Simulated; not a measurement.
# ZrH2 (singlet): trial inputs and their diagnosis at angle H2–Zr1–H3 = 68.4°

2 inputs are run for ZrH2 (singlet) as typed; the log has to tell whether the result can be used and what must change.

Program: an electronic-structure code, Gaussian basis. Level of theory: the settings change from run to run. These are calculated values, not measurements.

21 further runs of the same task are left out: 14 for a known fault of the program, 5 that didn't finish, 2 set aside as unsound or not needed.

### Step 1. The geometry

The geometry derives from a PBE0/def2-TZVP stationary point (not a proven minimum). One angle is set to the value named; bond lengths are kept. No spin-orbit coupling is included. Elements past krypton take def2 core potentials.

3 atoms, charge 0, spin multiplicity 1.

Atoms are counted from 1 here; the program's logs count them from 0.

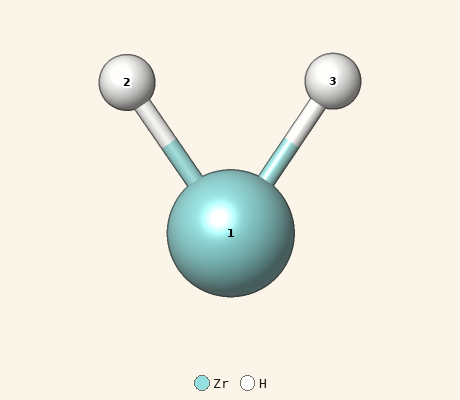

The structure; zirconium light teal, hydrogen white; atoms are numbered from 1 in the order of the file.

### Step 2. Attempt 1

in.yaml

```yaml
crystal:
  periodic: [false, false, false]
  atoms:
    - {symbol: Zr, position_ang: [-0.034490, 0.000000, 0.000000]}
    - {symbol: H, position_ang: [1.560783, 0.000000, -1.084146]}
    - {symbol: H, position_ang: [1.560783, 0.000000, 1.084146]}
basis:
  gaussian: {orbitals: def2-SVP, point_charges: [{charge: -1.00, position_ang: [5.296, -0.319, 0.716]}]}
correlation: {method: sc_nevpt2, electrons: valence, active_space: {window: {electrons: 2, orbitals: 2}, states: [{multiplicity: 1, weights: [-1, 1]}]}}
```

Command:

```console
$ dft run in.yaml --threads 1 --pin off --events-out ev --progress --plain --max-ram 2393MiB
```

What it wrote:

```text
Error: set 0 asks for 2 states and needs as many positive weights; it has [-1.0, 1.0]
```

Wall time 0.1 s (1 thread of Intel Xeon at 2.50GHz, shared host).

What is wrong: The run was refused. The list of states asked for (weights, spin or count) can't be met. Fix: mend what the message names.

### Step 3. Attempt 2

in.yaml

```yaml
crystal:
  periodic: [false, false, false]
  atoms:
    - {symbol: Zr, position_ang: [-0.034490, 0.000000, 0.000000]}
    - {symbol: H, position_ang: [1.560783, 0.000000, -1.084146]}
    - {symbol: H, position_ang: [1.560783, 0.000000, 1.084146]}
basis:
  gaussian: {orbitals: def2-TZVP}
magnetization: {spin_polarized: false, initial_magnetization: 4}
hamiltonian: {xc: {name: B3LYP}}
correlation: {method: bccd, electrons: valence, diis_vectors: 2}
```

The command is unchanged.

What it wrote (excerpt; [...] marks lines left out):

```text
Functional definition: B3LYP
  name "B3LYP"
  cite "Stephens, Devlin, Chabalowski & Frisch, J. Phys. Chem. 98, 11623 (1994) doi:10.1021/j100096a001"
  cite "Becke, Phys. Rev. A 38, 3098 (1988) doi:10.1103/PhysRevA.38.3098"
  cite "Lee, Yang & Parr, Phys. Rev. B 37, 785 (1988) doi:10.1103/PhysRevB.37.785"
  cite "Vosko, Wilk & Nusair, Can. J. Phys. 58, 1200 (1980) doi:10.1139/p80-159"
[...]
466 factors; integrals over basis functions are off by at most 8.4e-4 eV
[...]
mean field -1306.93622700 eV, -48.0290204691 hartree, gradient 9.7e-6 eV, S^2 6.000000; 8 other end points of the search recorded, 0 dependent functions left out
[...]
reference -1291.94847901 eV, -47.4782308893 hartree; 9, 5 occupied and 43, 47 virtual orbitals, 466 factors
second order -7.09839436 eV of doubles, -0.35345563 eV of singles
cycle   1  -7.49831884 eV  change   -4.4e-1 eV  update   6.2e-2
[...]
cycle  21  -7.73139436 eV  change   -4.9e-8 eV  update   8.9e-6
WARN: these amplitudes may be one of several solutions (largest doubles amplitude 0.07, level shift 2.03 eV)
Total energy: -1299.67987336 eV, -47.7623543915 hartree
```

Wall time 61 s (1 thread of Intel Xeon at 2.50GHz, shared host).

**Diagnosis.** The run converged, which proves nothing about the input. Far too many unpaired electrons are asked for. Its energy belongs to the state of multiplicity 5, not to the singlet that was meant. Fix: set initial_magnetization to that of the wanted state.

### Step 4. Summary

```csv
attempt,level,ended,cause,time
1,"NEVPT2(2,2)/def2-SVP",refused,"the list of states asked for (weights, spin or count) can't be met",0.1 s
2,BCCD/def2-TZVP,converged,far too many unpaired electrons are asked for,61 s
```

1 refused, 1 converged. The input that converges on a wrong geometry or spin is the dangerous one: no error points at it, so geometry and ⟨S²⟩ have to be checked.
